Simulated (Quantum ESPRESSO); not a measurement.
# Infrared lines of BaZrO₃

BaZrO₃ (space group Pm3̄m, No. 221); a = 4.150 Å. Zone-centre modes computed with LDA in Quantum ESPRESSO (a plane-wave cutoff of 1143 eV and 6 × 6 × 6 k-points), at the computed lattice constants. Each line is drawn with a width of 8 cm⁻¹, chosen for the plot; the lines are those of transverse modes, and the longitudinal ones of polar modes lie higher.

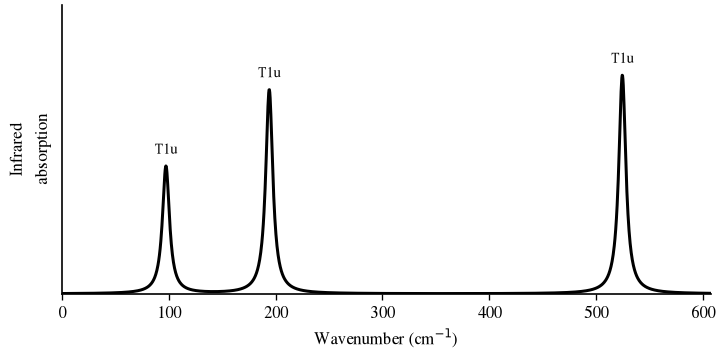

Of the 15 modes at the zone centre three are acoustic. The other 12 lie at four frequencies. The strongest infrared line is the T1u one at 524.5 cm⁻¹.

| frequency (cm⁻¹) | modes | symmetry | infrared (strongest = 100) |
| --- | --- | --- | --- |
| 97.3 | 3 | T1u | 58 |
| 172.3 | 3 | T2u | 0 |
| 194.0 | 3 | T1u | 93 |
| 524.5 | 3 | T1u | 100 |

Wall times in the study that this comes from, which may hold more runs than are used here (LDA, BaZrO3, 5 atoms, k-mesh 6×6×6, cutoff 84 Ry), on shared hosts:

| program | run | hardware | wall time |
| --- | --- | --- | --- |
| Quantum ESPRESSO's pw.x | SCF | 4 MPI ranks of Intel Xeon 6975P-C (Granite Rapids) | 12 s |
| Quantum ESPRESSO's ph.x | phonons by linear response | 4 MPI ranks of Intel Xeon 6975P-C (Granite Rapids) | 5.6 min |
| Quantum ESPRESSO's dynmat.x | zone-centre modes, IR and Raman | 1 thread of Intel Xeon 6975P-C (Granite Rapids) | 0.67 s |

Each time is that of one step. Some steps read the files of earlier runs, which need not all be listed here.

[This study's Quantum ESPRESSO runs used version 7.5.]
